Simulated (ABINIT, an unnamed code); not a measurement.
# TlCl (Pm-3m): zone-centre phonons

Aim: the zone-centre modes of TlCl (Pm-3m).

Program: ABINIT 10.8.3. Level of theory: DFT LDA, scalar-relativistic, plane waves, PseudoDojo norm-conserving pseudopotentials. Results are calculated unless marked as measured.

The database entry behind the starting cell differs from later determinations by our own check (0.1 to 0.3 % short, probably kX units), so it need not match the best structure at ambient conditions.

## 1. Set-up

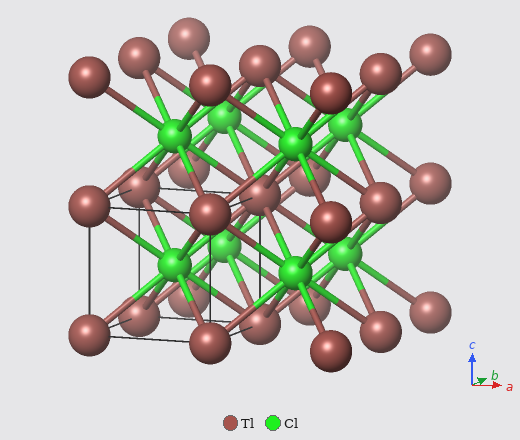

The starting structure, seen slightly off an axis (thallium brown, chlorine green). 2×2×2 cells are drawn. Some periodic images of atoms are drawn too.

Coordinates:

```cif
data_structure
_symmetry_space_group_name_H-M 'Pm-3m'
_symmetry_Int_Tables_number 221
_cell_length_a 3.6935
_cell_length_b 3.6935
_cell_length_c 3.6935
_cell_angle_alpha 90.000
_cell_angle_beta 90.000
_cell_angle_gamma 90.000
_cell_volume 50.39
loop_
_atom_site_label
_atom_site_type_symbol
_atom_site_symmetry_multiplicity
_atom_site_Wyckoff_symbol
_atom_site_fract_x
_atom_site_fract_y
_atom_site_fract_z
_atom_site_occupancy
Tl1 Tl 1 a 0.00000 0.00000 0.00000 1
Cl1 Cl 1 b 0.50000 0.50000 0.50000 1
```

## 2. Relaxation

The harmonic expansion needs vanishing forces, and a free crystal bears no stress, so cell and atoms are brought to rest. Stress is more sensitive to the basis than forces are: the last 3 Ha under the cutoff are smoothed with ecutsm, and the cutoff is raised above that of the later runs.

The starting cell comes from a relaxation made beforehand in the unnamed code (LDA, PseudoDojo NC).

File relax.abi:

```
# relaxation
ionmov 2
optcell 2
dilatmx 1.08
ntime 40
tolmxf 1.0d-05
tolvrs 1.0d-14
prtwf 0
prtden 0
chksymtnons 0

# basis, mesh and filling
ecut 34.0
ecutsm 3.0
ngkpt 8 8 8
nshiftk 1
shiftk 0.0 0.0 0.0
istwfk *1
occopt 1
nband 10
nstep 100
diemac 9.0
prtebands 0
prtgsr 0
useylm 1

# cell and atoms
acell 3*1.0 Angstrom
rprim 
    3.693493737 0.0 0.0
    0.0 3.693493737 0.0
    0.0 0.0 3.693493737
ntypat 2
znucl 81 17
natom 2
typat 1 2
xred 
    0.0 0.0 0.0
    0.5 0.5 0.5
pp_dirpath "./pseudo"
pseudos "Tl.upf, Cl.upf"
```

The run is started by

```
$ OMP_NUM_THREADS=1 mpirun -n 2 abinit relax.abi > relax.log
```

Numbers of over 12 decimals in the logs are rounded to 6 here.

relax.abo, the main output file:

```text
[banners, grids, parts of the stress and lines that vanish by symmetry left out]
- input  file    -> relax.abi
- output file    -> relax.abo
- root for input  files -> relaxi
[...]
Symmetries : space group Pm -3 m (#221); Bravais cP (primitive cubic)
[...]
mpw =        4076          nfft =       64000          nkpt =          35
[...]
== DATASET  1 ==================================================================
[...]
cutoff_energies: {ecut:  34.0, pawecutdg:  -1.0, }
[...]
ETOT  1  -75.762286398295    -7.576E+01 4.513E-01 1.432E+03
 ETOT  2  -76.867049838578    -1.105E+00 1.572E-01 1.781E+03
 ETOT  3  -77.113082597805    -2.460E-01 2.106E-02 1.876E+02
 ETOT  4  -77.123678648497    -1.060E-02 1.071E-03 1.270E+02
 ETOT  5  -77.139110848437    -1.543E-02 2.316E-04 1.652E+01
[...]
At SCF step   16       vres2   =  2.84E-16 < tolvrs=  1.00E-14 =>converged.
[...]
sigma(1 1)=  7.37404084E-07  sigma(3 2)=  0.00000000E+00
  sigma(2 2)=  7.37404084E-07  sigma(3 1)=  0.00000000E+00
  sigma(3 3)=  7.37404084E-07  sigma(2 1)=  0.00000000E+00
[...]
convergence: {deltae:  1.918E-12, res2:  2.845E-16, residm:  1.657E-16, diffor: null, }
etotal    :  -7.71414143E+01
[...]
ETOT  1  -77.141414316835    -7.714E+01 7.505E-09 1.775E-04
[...]
At SCF step    8       vres2   =  7.62E-15 < tolvrs=  1.00E-14 =>converged.
[...]
sigma(1 1)=  6.52497958E-07  sigma(3 2)=  0.00000000E+00
  sigma(2 2)=  6.52497958E-07  sigma(3 1)=  0.00000000E+00
  sigma(3 3)=  6.52497958E-07  sigma(2 1)=  0.00000000E+00
[...]
convergence: {deltae:  2.984E-13, res2:  7.622E-15, residm:  2.442E-18, diffor: null, }
etotal    :  -7.71414143E+01
[...]
ETOT  1  -77.141413172398    -7.714E+01 1.499E-08 1.047E-02
[...]
ETOT  8  -77.141414394301     1.705E-13 1.484E-16 4.475E-13
 ETOT  9  -77.141414394301     4.974E-13 4.459E-18 3.817E-15
 At SCF step    9       vres2   =  3.82E-15 < tolvrs=  1.00E-14 =>converged.
[...]
sigma(1 1)= -6.74400856E-10  sigma(3 2)=  0.00000000E+00
  sigma(2 2)= -6.74400865E-10  sigma(3 1)=  0.00000000E+00
  sigma(3 3)= -6.74400865E-10  sigma(2 1)=  0.00000000E+00
[...]
convergence: {deltae:  4.974E-13, res2:  3.817E-15, residm:  4.459E-18, diffor: null, }
etotal    :  -7.71414144E+01
[...]
At Broyd/MD step   3, gradients are converged :
[...]
sigma(1 1)= -6.74400856E-10  sigma(3 2)=  0.00000000E+00
  sigma(2 2)= -6.74400865E-10  sigma(3 1)=  0.00000000E+00
  sigma(3 3)= -6.74400865E-10  sigma(2 1)=  0.00000000E+00
[...]
- sigma(1 1)= -1.98415582E-05  sigma(3 2)=  0.00000000E+00
- sigma(2 2)= -1.98415585E-05  sigma(3 1)=  0.00000000E+00
- sigma(3 3)= -1.98415585E-05  sigma(2 1)=  0.00000000E+00
[...]
fcart     -0.0000000000E+00 -0.0000000000E+00 -0.0000000000E+00
           strten     -6.7440085634E-10 -6.7440086501E-10 -6.7440086501E-10
================================================================================

[key lines of the parts left out:]
pressure_GPa:   1.9842E-05
Total energy (etotal) [Ha]= -7.71414143943007E+01
```

Wall time 2.1 min (2 MPI ranks of Arm Neoverse N1, shared host); 4.2 min of CPU time.

Little changed from the start: no atom moved by 0.005 Å and no cell edge by 0.1 %.

This step gave:

```
volume per atom : 25.18 Å³
pressure        : 1.98e-5 GPa
```

## 3. Self-consistent run for the response

The response is built on these wavefunctions, so the potential is converged far more tightly than an energy would need. The mesh is shifted off Γ, since shifted meshes converge sums over the zone faster.

File gs.abi:

```
# ground state
tolvrs 1.0d-16
prtden 1
prtwf 1

# basis, mesh and filling
ecut 27.0
ngkpt 8 8 8
nshiftk 1
shiftk 0.5 0.5 0.5
istwfk *1
occopt 1
nband 10
nstep 100
diemac 9.0
prtebands 0
prtgsr 0
useylm 1

# cell and atoms
acell 3*1.0 Angstrom
rprim 
    3.692784473 0.0 0.0
    0.0 3.692784473 0.0
    0.0 0.0 3.692784473
ntypat 2
znucl 81 17
natom 2
typat 1 2
xred 
    0.0 0.0 0.0
    0.5 0.5 0.5
pp_dirpath "./pseudo"
pseudos "Tl.upf, Cl.upf"
```

The run is started by

```
$ OMP_NUM_THREADS=1 mpirun -n 2 abinit gs.abi > gs.log
```

gs.abo, the main output file:

```text
[banners, grids, parts of the stress and lines that vanish by symmetry left out]
- input  file    -> gs.abi
- output file    -> gs.abo
- root for input  files -> gsi
[...]
Symmetries : space group Pm -3 m (#221); Bravais cP (primitive cubic)
[...]
mpw =        2302          nfft =       46656          nkpt =          20
[...]
== DATASET  1 ==================================================================
[...]
cutoff_energies: {ecut:  27.0, pawecutdg:  -1.0, }
[...]
ETOT  1  -75.900529378995    -7.590E+01 4.958E-01 9.177E+02
 ETOT  2  -76.884587652896    -9.841E-01 1.627E-01 1.141E+03
 ETOT  3  -77.117993455508    -2.334E-01 7.267E-03 1.097E+02
 ETOT  4  -77.125959282686    -7.966E-03 1.910E-04 7.846E+01
 ETOT  5  -77.139389822894    -1.343E-02 1.649E-04 9.604E+00
[...]
ETOT 16  -77.141239329702    -2.572E-12 9.551E-19 7.251E-16
 ETOT 17  -77.141239329700     1.251E-12 7.323E-21 1.376E-18
 At SCF step   17       vres2   =  1.38E-18 < tolvrs=  1.00E-16 =>converged.
[...]
sigma(1 1)=  5.85793432E-06  sigma(3 2)=  0.00000000E+00
  sigma(2 2)=  5.85793432E-06  sigma(3 1)=  0.00000000E+00
  sigma(3 3)=  5.85793432E-06  sigma(2 1)=  0.00000000E+00
[...]
convergence: {deltae:  1.251E-12, res2:  1.376E-18, residm:  7.323E-21, diffor: null, }
etotal    :  -7.71412393E+01
[...]
sigma(1 1)=  5.85793432E-06  sigma(3 2)=  0.00000000E+00
  sigma(2 2)=  5.85793432E-06  sigma(3 1)=  0.00000000E+00
  sigma(3 3)=  5.85793432E-06  sigma(2 1)=  0.00000000E+00
[...]
- sigma(1 1)=  1.72346378E-01  sigma(3 2)=  0.00000000E+00
- sigma(2 2)=  1.72346378E-01  sigma(3 1)=  0.00000000E+00
- sigma(3 3)=  1.72346378E-01  sigma(2 1)=  0.00000000E+00
[...]
fcart     -0.0000000000E+00 -0.0000000000E+00 -0.0000000000E+00
           strten      5.8579343179E-06  5.8579343180E-06  5.8579343180E-06
================================================================================

[key lines of the parts left out:]
pressure_GPa:  -1.7235E-01
```

Run time: 25 s. Hardware: 2 MPI ranks.

Read from the output:

| Item | Value |
| --- | --- |
| pressure | -0.1723 GPa |

The cell stands at -0.17 GPa: the relaxation ran with a smoothed and higher cutoff and on another k mesh.

## 4. The gap at rest

Empty bands on the ground state's density check that the gap assumed so far is there in this cell.

File gap.abi:

```
# empty bands on the ground state's density
iscf -2
getden_filepath "gso_DEN"
tolwfr 1.0d-12
nbdbuf 2
prtwf 0

# basis, mesh and filling
ecut 27.0
ngkpt 8 8 8
nshiftk 1
shiftk 0.0 0.0 0.0
istwfk *1
occopt 1
nband 14
nstep 100
diemac 9.0
prtebands 0
prtgsr 0
useylm 1

# cell and atoms
acell 3*1.0 Angstrom
rprim 
    3.692784473 0.0 0.0
    0.0 3.692784473 0.0
    0.0 0.0 3.692784473
ntypat 2
znucl 81 17
natom 2
typat 1 2
xred 
    0.0 0.0 0.0
    0.5 0.5 0.5
pp_dirpath "./pseudo"
pseudos "Tl.upf, Cl.upf"
```

The run is started by

```
$ OMP_NUM_THREADS=1 mpirun -n 2 abinit gap.abi > gap.log
```

gap.abo, the main output file:

```text
[banners, grids, parts of the stress and lines that vanish by symmetry left out]
- input  file    -> gap.abi
- output file    -> gap.abo
- root for input  files -> gapi
[...]
Symmetries : space group Pm -3 m (#221); Bravais cP (primitive cubic)
[...]
mpw =        2301          nfft =       46656          nkpt =          35
[...]
== DATASET  1 ==================================================================
[...]
cutoff_energies: {ecut:  27.0, pawecutdg:  -1.0, }
[...]
-outvars: echo values of variables after computation
            acell      1.8897261259E+00  1.8897261259E+00  1.8897261259E+00 Bohr
================================================================================
```

Wall time 24 s (2 MPI ranks); 48 s of CPU time.

This step gave:

| Property | Result |
| --- | --- |
| gap on the k-mesh | 1.572 eV |

In this cell the gap on the mesh is 1.6 eV, direct, so fixed occupations hold.

## 5. Zone-centre response

The derivative of the wavefunctions by k comes first, since the response to a field is built on it; then the field and the displacements that symmetry doesn't supply are solved at q = 0.

It reads the wavefunctions written in step 3.

File dfpt_gamma.abi:

```
ndtset 2

# common to the responses
getwfk_filepath "gso_WFK"
kptopt 2
nqpt 1
qpt 0.0 0.0 0.0
asr 0
chneut 0

# d/dk
rfelfd1 2
rfdir1 1 1 1
iscf1 -3
tolwfr1 1.0d-20

# displacements, field
rfphon2 1
rfatpol2 1 2
rfdir2 1 1 1
rfelfd2 3
getddk2 1
tolvrs2 1.0d-10
prtwf2 0

# basis, mesh and filling
ecut 27.0
ngkpt 8 8 8
nshiftk 1
shiftk 0.5 0.5 0.5
istwfk *1
occopt 1
nband 10
nstep 100
diemac 9.0
prtebands 0
prtgsr 0
useylm 1

# cell and atoms
acell 3*1.0 Angstrom
rprim 
    3.692784473 0.0 0.0
    0.0 3.692784473 0.0
    0.0 0.0 3.692784473
ntypat 2
znucl 81 17
natom 2
typat 1 2
xred 
    0.0 0.0 0.0
    0.5 0.5 0.5
pp_dirpath "./pseudo"
pseudos "Tl.upf, Cl.upf"
```

The run is started by

```
$ OMP_NUM_THREADS=1 mpirun -n 2 abinit dfpt_gamma.abi > dfpt_gamma.log
```

dfpt_gamma.abo, the main output file:

```text
[banners, grids, parts of the stress and lines that vanish by symmetry left out]
- input  file    -> dfpt_gamma.abi
- output file    -> dfpt_gamma.abo
- root for input  files -> dfpt_gammai
[...]
DATASET    1 : space group Pm -3 m (#221); Bravais cP (primitive cubic)
[...]
nfft =       46656          nkpt =         256
[...]
DATASET    2 : space group Pm -3 m (#221); Bravais cP (primitive cubic)
[...]
nfft =       46656          nkpt =         256
[...]
== DATASET  1 ==================================================================
[...]
cutoff_energies: {ecut:  27.0, pawecutdg:  -1.0, }
[...]
- 17.00000   7.00000  180309                  znucl, zion, pspdat
[...]
Perturbation : derivative vs k along direction   1
[...]
-ETOT  1  -28.881868725455     -2.888E+01 1.804E-01 0.000E+00
 ETOT  2  -28.954998847441     -7.313E-02 6.331E-03 0.000E+00
 ETOT  3  -28.955812522266     -8.137E-04 1.182E-04 0.000E+00
 ETOT  4  -28.955828757464     -1.624E-05 4.191E-06 0.000E+00
 ETOT  5  -28.955829226891     -4.694E-07 1.842E-07 0.000E+00
[...]
At SCF step   16   max residual=  9.99E-21 < tolwfr=  1.00E-20 =>converged.
[...]
Perturbation : derivative vs k along direction   2
[...]
-ETOT  1  -28.881552008133     -2.888E+01 1.804E-01 0.000E+00
[...]
At SCF step   16   max residual=  9.95E-21 < tolwfr=  1.00E-20 =>converged.
[...]
Perturbation : derivative vs k along direction   3
[...]
-ETOT  1  -28.881868701047     -2.888E+01 1.804E-01 0.000E+00
[...]
At SCF step   16   max residual=  9.98E-21 < tolwfr=  1.00E-20 =>converged.
[...]
1        1       1.2244291706    0.0000000000
     1        2       0.0000000000    0.0000000000
     1        3       0.0000000000    0.0000000000
     2        1       0.0000000000    0.0000000000
     2        2       1.2244291706    0.0000000000
     2        3       0.0000000000    0.0000000000
     3        1       0.0000000000    0.0000000000
     3        2       0.0000000000    0.0000000000
     3        3       1.2244291706   -0.0000000000
[...]
== DATASET  2 ==================================================================
[...]
cutoff_energies: {ecut:  27.0, pawecutdg:  -1.0, }
[...]
Perturbation : displacement of atom   1   along direction   1
[...]
-ETOT  1   3.546836     -7.580E+03 1.421E+01 3.148E+01
[...]
At SCF step   10       vres2   =  7.25E-11 < tolvrs=  1.00E-10 =>converged.
[...]
Perturbation : displacement of atom   2   along direction   1
[...]
-ETOT  1   1.681505     -5.873E+02 2.337E+00 4.357E+01
[...]
At SCF step   13       vres2   =  1.20E-11 < tolvrs=  1.00E-10 =>converged.
[...]
Perturbation : homogeneous electric field along direction   1
[...]
-ETOT  1  -88.494881628104     -8.849E+01 1.200E+01 3.891E+04
[...]
ETOT 10  -115.78582120432     -4.198E-11 3.533E-11 2.708E-10
 ETOT 11  -115.78582120433     -3.396E-12 2.234E-12 1.673E-11
 At SCF step   11       vres2   =  1.67E-11 < tolvrs=  1.00E-10 =>converged.
[...]
Dielectric tensor, in cartesian coordinates,
[...]
1    4   1    4         6.2814439974        -0.0000000000
   1    4   2    4        -0.0000000000        -0.0000000000
   1    4   3    4        -0.0000000000        -0.0000000000
   2    4   1    4        -0.0000000000        -0.0000000000
   2    4   2    4         6.2814439974        -0.0000000000
   2    4   3    4        -0.0000000000        -0.0000000000
   3    4   1    4        -0.0000000000        -0.0000000000
   3    4   2    4        -0.0000000000        -0.0000000000
   3    4   3    4         6.2814439974        -0.0000000000
  Effective charges, in cartesian coordinates,
[...]
1    1   1    4         2.1660800523         0.0000000000
   2    1   1    4         0.0000000000         0.0000000000
   3    1   1    4         0.0000000000         0.0000000000
   1    2   1    4        -2.1634834281         0.0000000000
   2    2   1    4         0.0000000000         0.0000000000
[...]
Effective charges, in cartesian coordinates,
[...]
2    4   1    2         0.0000000000         0.0000000000
   3    4   1    2         0.0000000000         0.0000000000
   1    4   2    2         0.0000000000         0.0000000000
   2    4   2    2        -2.1634835354         0.0000000000
   3    4   2    2         0.0000000000         0.0000000000
   1    4   3    2         0.0000000000         0.0000000000
   2    4   3    2         0.0000000000         0.0000000000
   3    4   3    2        -2.1634835354         0.0000000000
  Phonon wavevector (reduced coordinates) :  0.00000  0.00000  0.00000
 Phonon energies in Hartree :
[...]
Phonon frequencies in cm-1    :
-  3.943970E-01  3.943972E-01  3.943975E-01  6.552003E+01  6.552003E+01
-  6.552003E+01
  Phonon at Gamma, with non-analyticity in the
[...]
Phonon energies in Hartree :
[...]
Phonon frequencies in cm-1    :
-  3.943970E-01  3.943972E-01  3.955231E-01  6.552003E+01  6.552003E+01
-  1.685289E+02
  Phonon at Gamma, with non-analyticity in the
[...]
Phonon energies in Hartree :
[...]
Phonon frequencies in cm-1    :
-  3.943970E-01  3.943975E-01  3.955227E-01  6.552003E+01  6.552003E+01
-  1.685289E+02
  Phonon at Gamma, with non-analyticity in the
[...]
Phonon energies in Hartree :
[...]
Phonon frequencies in cm-1    :
-  3.943972E-01  3.943975E-01  3.955226E-01  6.552003E+01  6.552003E+01
-  1.685289E+02
[...]
fcart2     0.0000000000E+00  0.0000000000E+00  0.0000000000E+00
           strten2     0.0000000000E+00  0.0000000000E+00  0.0000000000E+00
================================================================================
```

Wall time 15 min (2 MPI ranks); 29 min of CPU time.

This step gave:

```yaml
miss_of_the_charge_sum_rule: 0.002597 e
largest_acoustic_frequency_at_the_zone_centre_before_the_sum_rule: 0.39 cm⁻¹
highest_optical_zone_centre_mode_no_lo_to_term: 65.52 cm⁻¹
lowest_optical_zone_centre_mode: 65.52 cm⁻¹
mean_high_frequency_dielectric_constant: 6.281
largest_born_charge_in_size_third_of_the_trace: 2.166 e
```

Born charge (rows field, columns displacement), before the sum rule (e), principal values of the symmetric part by kind of site:

```
atom  atoms with these values    low  middle   high   mean
 Tl1                        1   2.17    2.17   2.17   2.17
 Cl2                        1  -2.16   -2.16  -2.16  -2.16
```

In full for Tl1:

```
2.17 0.00 0.00
0.00 2.17 0.00
0.00 0.00 2.17
```

High-frequency dielectric tensor:

```
6.28 0.00 0.00
0.00 6.28 0.00
0.00 0.00 6.28
```

The acoustic modes at Γ come out as far as 0.4 cm⁻¹ from zero, where they should vanish, a small numerical error; the Born charges miss their sum rule by 0.0026 e, which is good.

(Continued in part 2 of 2.)

[Host names and launcher messages were left out of these logs when they were recorded.]

[Logs are printed without paths, hosts, clocks, repeated set-up lines and the standing remarks that a program may print on its own settings, such as how far it seeks lower states.]

[Hosts, paths, dates, database ids (printed as entryN), source tags and the programs' standing remarks are cut or masked in the printed files.]
